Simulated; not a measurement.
**H_i (bond centre, by S) (+1) in a 54-atom cell of MgS (Fm-3m)**

Aim: the structure, spin and electronic states of H_i (bond centre, by S) in MgS (Fm-3m) with charge +1. The model is a cell of 54 host atoms with 1 H put in.

Main program and level: unnamed code; plane-wave PAW DFT, PBEsol; relaxation and single points of a defect supercell at fixed charge in a uniform background.

### Step 1. The structure

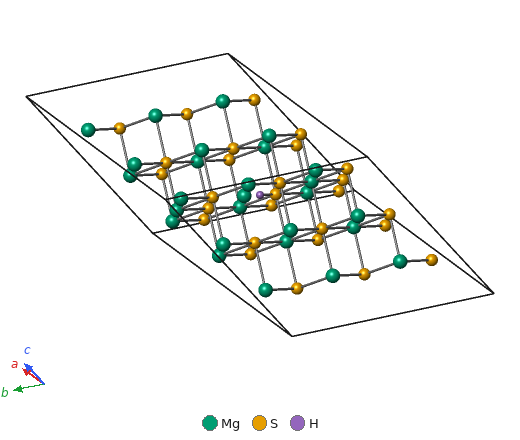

The starting structure, seen from a free direction (magnesium teal, sulfur orange, hydrogen purple).

The cell holds 55 atoms: 27 Mg, 27 S and 1 H. Its edges and angles: a = 10.992 Å, b = 10.992 Å, c = 10.992 Å, α = 60.0°, β = 60.0°, γ = 60.0°. It derives from MgS (space group Fm-3m). Nearest the centre at fractional (0.417, 0.583, 0.583): H55 at 0.00 Å, S28 at 1.30 Å, Mg35 at 1.30 Å, Mg51 at 2.90 Å, Mg47 at 2.90 Å, Mg29 at 2.90 Å, Mg33 at 2.90 Å, S16 at 2.90 Å. The cell carries charge +1.

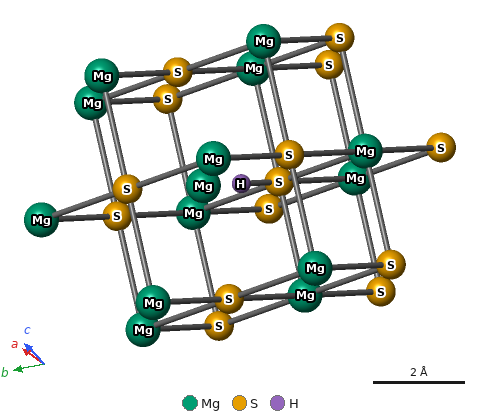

The atoms within 5 Å of the centre.

As a file:

```xyz
55
Lattice="0.0000 7.7729 7.7729 7.7729 0.0000 7.7729 7.7729 7.7729 0.0000" Properties=species:S:1:pos:R:3 pbc="T T T"
Mg    0.0000    0.0000    0.0000
S     2.5910    2.5910    2.5910
Mg    2.5910    2.5910    0.0000
S     5.1819    5.1819    2.5910
Mg    5.1819    5.1819    0.0000
S     7.7729    7.7729    2.5910
Mg    2.5910    0.0000    2.5910
S     5.1819    2.5910    5.1819
Mg    5.1819    2.5910    2.5910
S     7.7729    5.1819    5.1819
Mg    7.7729    5.1819    2.5910
S    10.3638    7.7729    5.1819
Mg    5.1819    0.0000    5.1819
S     7.7729    2.5910    7.7729
Mg    7.7729    2.5910    5.1819
S    10.3638    5.1819    7.7729
Mg   10.3638    5.1819    5.1819
S    12.9548    7.7729    7.7729
Mg    0.0000    2.5910    2.5910
S     2.5910    5.1819    5.1819
Mg    2.5910    5.1819    2.5910
S     5.1819    7.7729    5.1819
Mg    5.1819    7.7729    2.5910
S     7.7729   10.3638    5.1819
Mg    2.5910    2.5910    5.1819
S     5.1819    5.1819    7.7729
Mg    5.1819    5.1819    5.1819
S     7.7729    7.7729    7.7729
Mg    7.7729    7.7729    5.1819
S    10.3638   10.3638    7.7729
Mg    5.1819    2.5910    7.7729
S     7.7729    5.1819   10.3638
Mg    7.7729    5.1819    7.7729
S    10.3638    7.7729   10.3638
Mg   10.3638    7.7729    7.7729
S    12.9548   10.3638   10.3638
Mg    0.0000    5.1819    5.1819
S     2.5910    7.7729    7.7729
Mg    2.5910    7.7729    5.1819
S     5.1819   10.3638    7.7729
Mg    5.1819   10.3638    5.1819
S     7.7729   12.9548    7.7729
Mg    2.5910    5.1819    7.7729
S     5.1819    7.7729   10.3638
Mg    5.1819    7.7729    7.7729
S     7.7729   10.3638   10.3638
Mg    7.7729   10.3638    7.7729
S    10.3638   12.9548   10.3638
Mg    5.1819    5.1819   10.3638
S     7.7729    7.7729   12.9548
Mg    7.7729    7.7729   10.3638
S    10.3638   10.3638   12.9548
Mg   10.3638   10.3638   10.3638
S    12.9548   12.9548   12.9548
H     9.0683    7.7729    7.7729
```

Screening for the image-charge correction: ε∞ = 5.53, ε0 = 14.81, from a response run on this crystal (DFPT, PBEsol) at that run's own cell.

The cell's shortest repeat is 11.0 Å.

### Step 2. Geometry, PBEsol

Each atom starts 0.05 Å or so off its site in a random direction: a symmetric start keeps its symmetry, and would miss off-centre moves and Jahn–Teller distortions. Forces are taken at the zone centre alone. The cell holds 1 electron fewer than the neutral one, with a uniform background that keeps it neutral on the whole.

qp1.relax_smeared/input.yaml

```yaml
crystal:
  lattice:
    - [0.0, 2.59095128, 2.59095128]
    - [2.59095128, 0.0, 2.59095128]
    - [2.59095128, 2.59095128, 0.0]
  atoms:
    - { symbol: Mg, position: [0.0, 0.0, 0.0] }
    - { symbol: S, position: [0.5, 0.5, 0.5] }
  supercell: [3, 3, 3]
  defects:
    - { interstitial: { symbol: H, position: [0.416667, 0.583333, 0.583333] } }
total_charge: 1
basis:
  ecutwfc: 420
  xc_grid: 2
hamiltonian:
  xc: pbesol
kpoints:
  mp_grid: { grid: [1, 1, 1] }
scf:
  occupations: { method: fermi_dirac, width: 0.01 }
  max_iter: 80
output:
  forces: true
  charged_corrections: { epsilon: 5.53, static_epsilon: 14.81 }
relax:
  f_tol: 0.01
  max_steps: 80
  random_displacement: { amplitude: 0.05, seed: 3386 }
checkpoint:
  write: "../qp1.relax_smeared.run"
  compress: false
  write_wavefunctions: true
  write_every: 100000
```

Started as:

```
> dft run input.yaml --threads 4 --pin off --max-ram 7536MiB --backend cpu --events-out ev --progress --plain --runs-dir out
```

Numbers of over 12 decimals in the logs are rounded to 6 here.

What it wrote:

```text
[... repeated set-up lines and file paths are left out, and long positions are rounded to six places ...]
Engine: dft, x86_64-unknown-linux-gnu
Pseudopotentials: kind: paw
Pseudopotential: Mg, paw, valence charge 10, recommended cutoff 420 eV (normal), Mg.paw
Pseudopotential: S, paw, valence charge 6, recommended cutoff 420 eV (normal), S.paw
Pseudopotential: H, paw, valence charge 1, recommended cutoff 420 eV (normal), H.paw
Functional definition: PBEsol
  exchange = pbesol_x
  correlation = pbesol_c
Crystal: 55 atoms, lattice volume = 939.229 Å³
Basis set: ecut = 420 eV, 18197 PW (Γ), exchange–correlation on 150×150×150 points (8 copies of the dense FFT grid, shifted against one another)
Bands: 271, of which v1, the nominal top of the filled ones, is band 216 counted from 1 (215 counted from 0)
Symmetry: 1 space group operations
k-points: 1
Non-local potential: Mg, projectors of the file, l = 0: 3, l = 1: 2, l = 2: 1
Non-local potential: S, projectors of the file, l = 0: 2, l = 1: 2, l = 2: 2
Non-local potential: H, projectors of the file, l = 0: 2, l = 1: 1
PAW form: soft (Blöchl's): semilocal exchange-correlation on the pseudo side does not see the compensation charge
PAW frozen core: Mg, regenerated for the run's functional, and the local potential with it (the file was generated under x = pbe(κ = 0.804, μ = 0.219515), c = pbe(β = 0.066725))
PAW frozen core: S, regenerated for the run's functional, and the local potential with it (the file was generated under x = pbe(κ = 0.804, μ = 0.219515), c = pbe(β = 0.066725))
PAW one-centre angular grid: Mg, 110 points (default); XC on 64 Gauss nodes
PAW one-centre angular grid: S, 110 points (default); XC on 64 Gauss nodes
PAW one-centre angular grid: H, 110 points (default); XC on 64 Gauss nodes
Initial density: superposition of atomic densities (neutral atoms scaled as one to the charged cell's electrons: chi_scale 0, normalization atom), corrected by the library's trained network
Initial wavefunctions: pseudopotential atomic-orbital guess
Functional: x = pbesol(κ = 0.804, μ = 0.123457), c = pbesol(β = 0.046)
SCF iter   1: F=—  HF=-75609.842865 eV  |F-HF|=—  |Δ(HF+E_count)|=         —  Δρ=5.91e-3  dr2=9.22e-1  ethr=1.77e-3  ⟨swp⟩=6.0  Hψ=1059  notcnv=0  defer=22
preconditioner: auto → Resta (q_TF=auto, 2.397 Å⁻¹)  ε∞=4.1  [insulator: Δε(μ)=2.379 eV  Ē_g=10.069 eV  σ=0.010 eV  W_gap=1.00  n_scr=228 (ndim 8)  ℏωp=17.8 eV  f_vac=0.000  D(μ)=0.00/eV (n_scr^D=0)  ε∞_Penn≈4.1]
SCF iter   2: F=—  HF=-75609.610948 eV  |F-HF|=—  |Δ(HF+E_count)|=   2.32e-1  Δρ=3.21e-3  dr2=2.49e-1  ethr=2.13e-4  ⟨swp⟩=3.0  Hψ=430  notcnv=0  defer=47
SCF iter   3: F=—  HF=-75609.518524 eV  |F-HF|=—  |Δ(HF+E_count)|=   9.24e-2  Δρ=7.35e-4  dr2=1.06e-2  ethr=5.76e-5  ⟨swp⟩=4.0  Hψ=521  notcnv=0  defer=46
SCF iter   4: F=—  HF=-75609.515530 eV  |F-HF|=—  |Δ(HF+E_count)|=   2.99e-3  Δρ=1.81e-4  dr2=4.55e-4  ethr=2.44e-6  ⟨swp⟩=3.0  Hψ=519  notcnv=0  defer=46
SCF iter   5: F=—  HF=-75609.515421 eV  |F-HF|=—  |Δ(HF+E_count)|=   1.09e-4  Δρ=3.37e-5  dr2=1.47e-5  ethr=1.05e-7  ⟨swp⟩=2.0  Hψ=333  notcnv=0  defer=46
SCF iter   6: F=-75609.515420 eV  HF=-75609.515420 eV  |F-HF|=2.14e-7  |Δ(HF+E_count)|=   5.02e-7  Δρ=9.00e-6  dr2=9.19e-7  ethr=5.79e-10  ⟨swp⟩=5.0  Hψ=891  notcnv=0
SCF 1 converged in 6 iterations: F = -75609.515420 eV  dr2 = 9.19e-7
  greatest PAW one-centre occupation: 1.000 electrons in one spin orbital (limit 2), on the Mg atom at site 34 (counted from 0), in its partial waves of l = 1
relax step   1: F+E_penalty+E_count = -75609.51542009 eV  Δ(F+E_penalty+E_count) = +0.000e0 eV  max|allowed force component| = 1.183e1 eV/Å  Δτ_max = 0.0000 Å  (6 SCF iters, dr2 threshold 2.50e-6 eV, accepted)
[... the SCF cycles and remarks between the steps are left out from here to the last step ...]
relax step   2: F+E_penalty+E_count = -75611.53528053 eV  Δ(F+E_penalty+E_count) = -2.020e0 eV  max|allowed force component| = 6.158e0 eV/Å  Δτ_max = 0.1948 Å  (5 SCF iters, dr2 threshold 1.00e-4 eV, accepted)
relax step   3: F+E_penalty+E_count = -75612.37947256 eV  Δ(F+E_penalty+E_count) = -8.442e-1 eV  max|allowed force component| = 4.138e0 eV/Å  Δτ_max = 0.2000 Å  (4 SCF iters, dr2 threshold 1.00e-4 eV, accepted)
relax step   4: F+E_penalty+E_count = -75612.89299586 eV  Δ(F+E_penalty+E_count) = -5.135e-1 eV  max|allowed force component| = 2.056e0 eV/Å  Δτ_max = 0.1947 Å  (4 SCF iters, dr2 threshold 1.00e-4 eV, accepted)
relax step   5: F+E_penalty+E_count = -75613.11252632 eV  Δ(F+E_penalty+E_count) = -2.195e-1 eV  max|allowed force component| = 9.186e-1 eV/Å  Δτ_max = 0.1949 Å  (4 SCF iters, dr2 threshold 1.00e-4 eV, accepted)
relax step   6: F+E_penalty+E_count = -75613.21479161 eV  Δ(F+E_penalty+E_count) = -1.023e-1 eV  max|allowed force component| = 4.823e-1 eV/Å  Δτ_max = 0.1969 Å  (4 SCF iters, dr2 threshold 1.00e-4 eV, accepted)
relax step   7: F+E_penalty+E_count = -75613.28405408 eV  Δ(F+E_penalty+E_count) = -6.926e-2 eV  max|allowed force component| = 2.534e-1 eV/Å  Δτ_max = 0.2000 Å  (4 SCF iters, dr2 threshold 4.64e-5 eV, accepted)
relax step   8: F+E_penalty+E_count = -75613.32618200 eV  Δ(F+E_penalty+E_count) = -4.213e-2 eV  max|allowed force component| = 1.419e-1 eV/Å  Δτ_max = 0.2000 Å  (5 SCF iters, dr2 threshold 1.77e-5 eV, accepted)
relax step   9: F+E_penalty+E_count = -75613.35005670 eV  Δ(F+E_penalty+E_count) = -2.387e-2 eV  max|allowed force component| = 1.701e-1 eV/Å  Δτ_max = 0.1955 Å  (5 SCF iters, dr2 threshold 5.55e-6 eV, accepted)
relax step  10: F+E_penalty+E_count = -75613.35444038 eV  Δ(F+E_penalty+E_count) = -4.384e-3 eV  max|allowed force component| = 1.488e-2 eV/Å  Δτ_max = 0.0419 Å  (4 SCF iters, dr2 threshold 9.07e-6 eV, accepted)
relax step  11: F+E_penalty+E_count = -75613.35444175 eV  Δ(F+E_penalty+E_count) = -1.365e-6 eV  max|allowed force component| = 1.497e-2 eV/Å  Δτ_max = 0.0000 Å  (3 SCF iters, accepted)
SCF iter   1: F=—  HF=-75613.354751 eV  |F-HF|=—  |Δ(HF+E_count)|=         —  Δρ=1.58e-4  dr2=2.34e-4  ethr=3.63e-7  ⟨swp⟩=5.0  Hψ=725  notcnv=0  defer=44
SCF iter   2: F=—  HF=-75613.354683 eV  |F-HF|=—  |Δ(HF+E_count)|=   6.84e-5  Δρ=8.30e-5  dr2=5.78e-5  ethr=5.42e-8  ⟨swp⟩=2.0  Hψ=314  notcnv=0  defer=44
SCF iter   3: F=—  HF=-75613.354618 eV  |F-HF|=—  |Δ(HF+E_count)|=   6.47e-5  Δρ=1.07e-5  dr2=1.00e-6  ethr=1.34e-8  ⟨swp⟩=2.0  Hψ=411  notcnv=0  defer=44
SCF iter   4: F=-75613.354618 eV  HF=-75613.354618 eV  |F-HF|=8.24e-9  |Δ(HF+E_count)|=   8.45e-8  Δρ=1.95e-6  dr2=4.49e-8  ethr=2.31e-11  ⟨swp⟩=4.0  Hψ=894  notcnv=0
SCF 12 converged in 4 iterations: F = -75613.354618 eV  dr2 = 4.49e-8
relax step  12: F+E_penalty+E_count = -75613.35461788 eV  Δ(F+E_penalty+E_count) = -1.761e-4 eV  max|allowed force component| = 2.903e-3 eV/Å  Δτ_max = 0.0037 Å  (4 SCF iters, accepted)
NSCF: frozen V_eff on 1 k-points
the band table was solved once a step of the walk had ended and its energy, with any forces and stress, was formed, with the checks that follow a solve (1018 applications of the Hamiltonian). They found nothing against the state; [...]
SCF converged after 4 iterations
Free energy (F): -75613.354618 eV
Harris-Foulkes:  -75613.354618 eV  (|F-HF|=8.24e-9)
Internal energy: -75613.354618 eV  (E = F + TS)
E sigma→0 (E₀):  -75613.354618 eV
Fermi energy:    8.140343 eV
--- Per-component energies (eV) ---
  E_band       = -8858.754883
  E_kinetic    = 5032.895728
  E_local      = -44846.057100  (includes V_loc(G=0)·N_el)
  E_nonlocal   = 3350.457649
  E_hartree    = 15954.249725
  E_xc         = -3420.782119
  E_vxc        = -3431.021467  (∫ρ·V_xc dr)
  E_paw        = -23375.398578  (= ΣΔE_a)
  E_vpaw       = -873.527844  (= ΣTr[D̂ρ^β])
  E_aug_tail   = -0.001103  (compensation charges beyond the density's cutoff)
  E_ewald      = -28311.980733
  E_core_change = 3.261912  (= ΣΔE_core)
  E_smearing   = -0.000000  (= −TS)
  E_closure    = -0.000000  (closes the sum)
  E_deformation_potential = 13.695872  (in the stress; not in F)
  Σ components = -75613.354618   (vs F -75613.354618, Δ=0.00e0)
--- Forces (eV/Å), atoms counted from 1 ---
  atom   1  Mg    -0.00014598    -0.00009551     0.00054837
  atom   2  S      0.00004055     0.00002972    -0.00013912
  [... 9 atoms left out ...]
  atom  12  S     -0.00162484    -0.00022083     0.00142625
  [... 15 atoms left out ...]
  atom  28  S      0.00286503     0.00010849    -0.00290401
  atom  29  Mg    -0.00012788     0.00017180    -0.00066371
  atom  30  S     -0.00016491     0.00008836    -0.00023635
  [... 2 atoms left out ...]
  atom  33  Mg     0.00002078     0.00031822     0.00008592
  atom  34  S     -0.00015253     0.00008860     0.00043119
  atom  35  Mg     0.00048047     0.00003357     0.00019640
  [... 11 atoms left out ...]
  atom  47  Mg     0.00001077    -0.00012609     0.00020318
  [... 3 atoms left out ...]
  atom  51  Mg     0.00075108    -0.00012659    -0.00005402
  [... 3 atoms left out ...]
  atom  55  H     -0.00118503    -0.00014829     0.00123365
  max |Σ_I F_I| component: 2.90e-5 eV/Å
--- Charged-cell corrections in eV (Makov–Payne, q = +1.000 e, ε = 14.810) ---
  F (periodic)     = -75613.354618  (uncorrected; the corrections below are reported, never added to it)
  E_corr1          = +0.143378  (monopole, q²α_M/2εL)
  F Makov-Payne    = -75613.211240  (F + E_corr1; no measured alignment; for a localised charge, not one spread in a band: unchecked)
  no potential alignment in this run, which stands beside a crystal: run the host's input off dft write-host-input, and read the two finished runs by dft place-levels (neither reads a slab, a wire or a sheet, whose cell leaves a vacuum)
--- Band table (eV) ---
  k-point 0: bands = ["-67.9538", "-67.9537", "-67.9416", "-67.9415", [... 263 left out ...] "14.1400", "14.1745", "14.1814", "14.1815"]
--- Relaxed structure (12 steps of the walk, 12 accepted, 0 SCFs on fresh bases) ---
  F+E_penalty+E_count = -75613.35461788 eV   max|allowed force component| = 2.903e-3 eV/Å
  atoms:
    - { symbol: Mg, position: [-0.001367, 0.001837, 0.001403] }
    - { symbol: S, position: [0.166751, 0.171675, 0.162495] }
    [... 9 atoms left out ...]
    - { symbol: S, position: [0.181669, 0.501841, 0.818379] }
    [... 15 atoms left out ...]
    - { symbol: S, position: [0.491208, 0.501845, 0.508818] }
    - { symbol: Mg, position: [0.329116, 0.311280, 0.670902] }
    - { symbol: S, position: [0.501116, 0.505311, 0.829899] }
    [... 2 atoms left out ...]
    - { symbol: Mg, position: [0.330061, 0.672417, 0.328823] }
    - { symbol: S, position: [0.503195, 0.838136, 0.496837] }
    - { symbol: Mg, position: [0.329104, 0.692419, 0.670922] }
    [... 11 atoms left out ...]
    - { symbol: Mg, position: [0.671209, 0.331269, 0.669965] }
    [... 3 atoms left out ...]
    - { symbol: Mg, position: [0.673555, 0.678946, 0.326485] }
    [... 3 atoms left out ...]
    - { symbol: H, position: [0.360984, 0.501831, 0.639079] }
```

The job ended after 29 s (4 threads of Intel Xeon Platinum 8488C (Sapphire Rapids), shared host; peak memory 1.3 GiB; 1.7 min of CPU time).

Step by step:

| step | energy less that of the first step (eV) | largest force component (eV/Å) |
| --- | --- | --- |
| 1 | 0.0000 | 11.8262 |
| 2 | -2.0199 | 6.1584 |
| 3 | -2.8641 | 4.1384 |
| 4 | -3.3776 | 2.0561 |
| 5 | -3.5971 | 0.9186 |
| 6 | -3.6994 | 0.4823 |
| 7 | -3.7686 | 0.2534 |
| 8 | -3.8108 | 0.1419 |
| 9 | -3.8346 | 0.1701 |
| 10 | -3.8390 | 0.0149 |
| 11 | -3.8390 | 0.0150 |
| 12 | -3.8392 | 0.0029 |

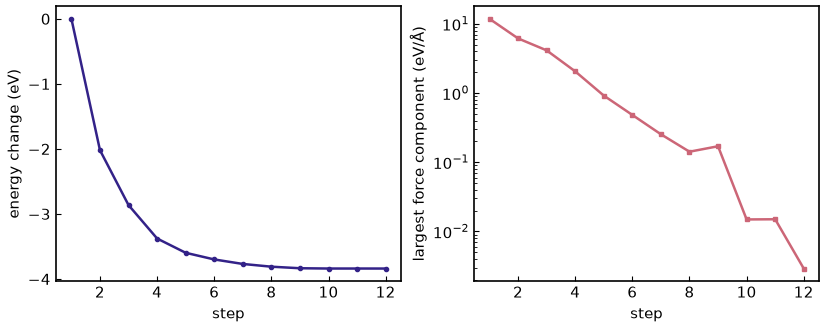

Energy and largest force along the relaxation.

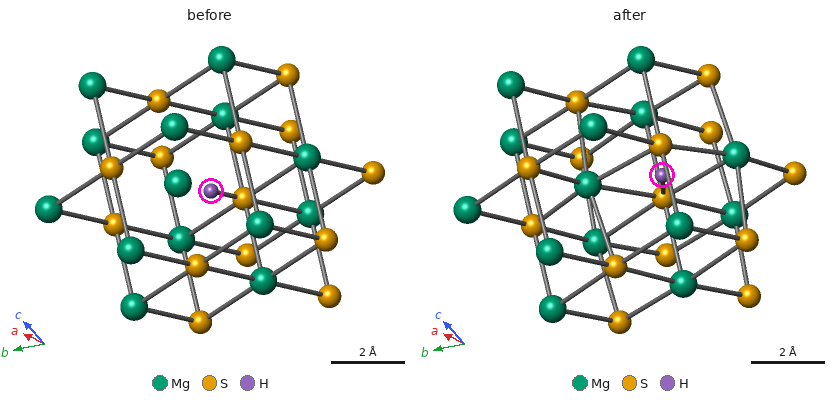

Before and after: the atoms that start within 5 Å of the centre. H55, which moves most, is ringed if it is among them.

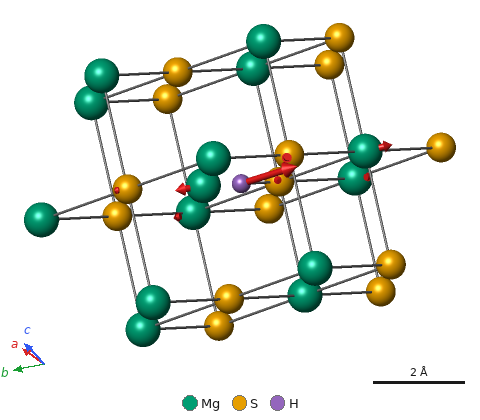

Displacements in the relaxation from the typed sites near the centre, exaggerated, the mean shift taken out; the longest in the cell stands for 1.09 Å.

The atoms that moved most (Å, from the sites as typed, ahead of the random displacement, the mean shift of all atoms taken out):

| atom | dx | dy | dz | length |
| --- | --- | --- | --- | --- |
| H55 | -0.202 | 0.000 | -1.070 | 1.089 |
| Mg35 | 0.232 | 0.000 | 0.163 | 0.284 |
| Mg29 | -0.140 | 0.000 | -0.208 | 0.251 |
| S12 | -0.103 | 0.000 | 0.127 | 0.164 |
| Mg51 | 0.041 | 0.000 | 0.145 | 0.151 |
| Mg45 | -0.122 | 0.000 | -0.017 | 0.123 |
| S28 | 0.082 | 0.000 | -0.058 | 0.100 |
| S18 | 0.077 | 0.000 | 0.018 | 0.079 |

The largest force component ends at 0.0029 eV/Å, within the tolerance of 0.01 eV/Å. The energy fell by 3.84 eV, counted from the randomly displaced start.

Neighbours of H55 at the end:

| atom | distance (Å) |
| --- | --- |
| S28 | 1.432 |
| S12 | 1.971 |
| Mg35 | 2.124 |
| Mg29 | 2.124 |
| Mg47 | 3.064 |
| Mg33 | 3.064 |
| S30 | 3.185 |
| S24 | 3.185 |
| S16 | 3.185 |
| S10 | 3.186 |

(Continued in part 2 of 2.)

[Logs are printed without paths, hosts, clocks, repeated set-up lines and the standing remarks that a program may print on its own settings, such as how far it seeks lower states.]

[Hosts, paths, dates, database ids (printed as entryN), source tags and the programs' standing remarks are cut or masked in the printed files.]

[A defect's name tells the site on which it was built; relaxed atoms can leave that site.]

[For some hosts the program warned that the k-mesh of the response run may be too coarse for force constants and the static dielectric constant; such warnings are not shown here.]
